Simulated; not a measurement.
# A hop: V_S in Al₂ZnS₄

An S vacancy in Al₂ZnS₄ (Fd3̄m), in a supercell of 56 atoms with charge +2. A path for an S atom between two relaxed sites was found by the nudged elastic band method with five images, the highest of which climbs to the saddle (PBEsol). Points are images; the line only guides the eye.

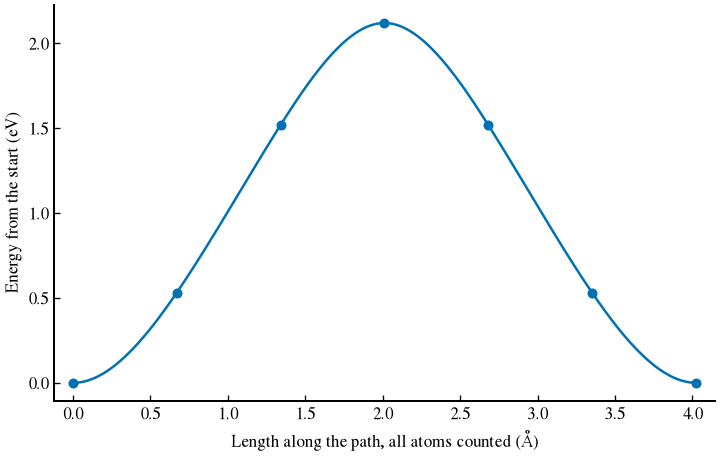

The barrier is 2.12 eV, the same both ways to within 0.01 eV. At the highest image the moving S atom is 2.19 Å from its nearest neighbour, an Al atom, against 2.37 Å from a Zn atom at the start. With an assumed attempt frequency of 10¹³ per second, that means about 0.44 hops per second at 800 K. No image-charge correction is applied; it largely cancels along a path at fixed charge. Whether Al₂ZnS₄ takes this structure at room conditions isn't tested here.

Values given without a source come from calculations.

The run (nudged elastic band, PBEsol, Al16Zn8S31, 55 atoms, charge +2, k-mesh 1×1×1, cutoff 420 eV) took 8.2 min on 16 threads of Arm Neoverse N1, shared host.
